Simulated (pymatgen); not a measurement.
# KFe₂S₃ with part of its Fe replaced by Al

KFe₂S₃ in the orthorhombic space group Cmcm, with a = 9.049 Å, b = 11.019 Å and c = 5.431 Å. Kinematic patterns for Cu Kα₁ radiation (1.5406 Å), with 5 %, 30 % and 40 % of the Fe atoms replaced at random by Al. Each pattern is scaled to its strongest line.

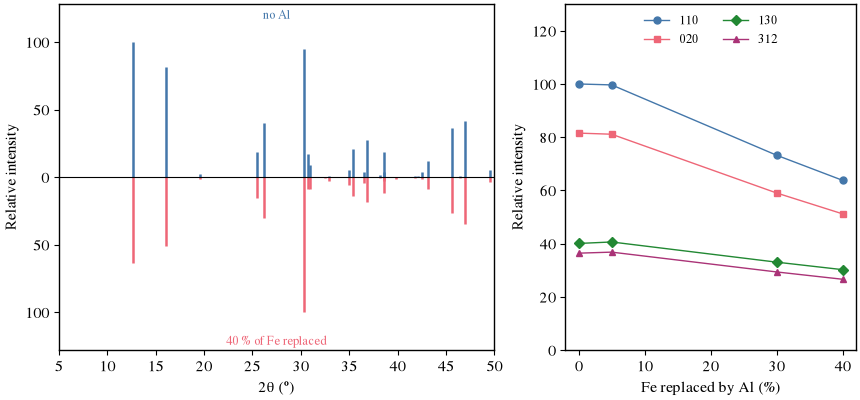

(110) at 12.65° changes most, from 100 % of the strongest line to 64 %. Al has 13 electrons, Fe 26, so the site scatters X-rays less strongly, and lines in which it adds to or cancels the other atoms grow or fade. The cell was kept fixed, so the lines stay where they are; in a real solid solution the lattice constants would change too and shift them.

Unless a measurement is named, the values are calculated.

Measured cost of the runs behind these results (pymatgen, X-ray powder pattern, KFe2S3): 3 runs, 1.5 s each, on 1 thread of Arm Neoverse V1, shared host.
